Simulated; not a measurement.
# The band structure of MoSe₂

A single layer of MoSe₂ with a hexagonal cell, 3.4 Å from its lowest to its highest nuclei, with a = 3.288 Å in the plane. The bands below were calculated with the PBE functional and spin–orbit coupling (a plane-wave cutoff of 420 eV and 18 × 18 × 1 k-points). Dots are the computed points. Zero is the top of the valence band.

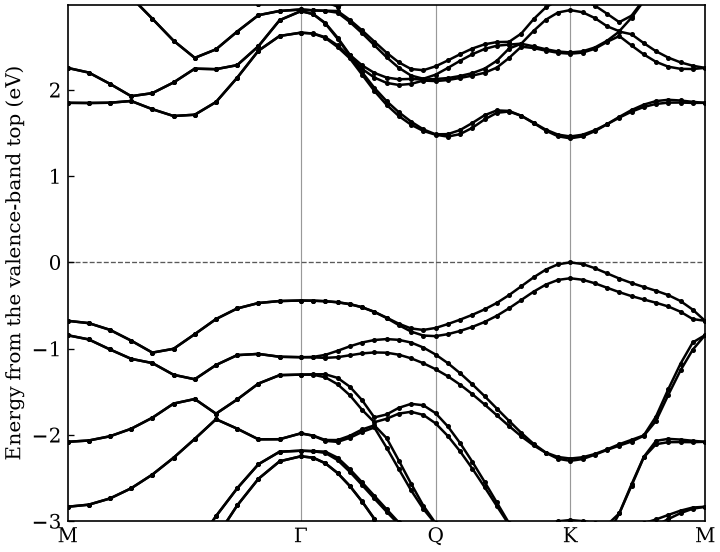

Both band edges lie at K on this path. The gap is 1.44 eV and direct on this path, to within 0.01 eV. PBE as a rule gives too small a gap, so the measured one is probably larger.

Measured cost: 85 s on 4 threads of Intel Xeon at 2.50GHz (Skylake/Cascade Lake), shared host (SCF and bands, PBE, spin-orbit, MoSe2, 3 atoms, k-mesh 18×18×1, cutoff 420 eV).
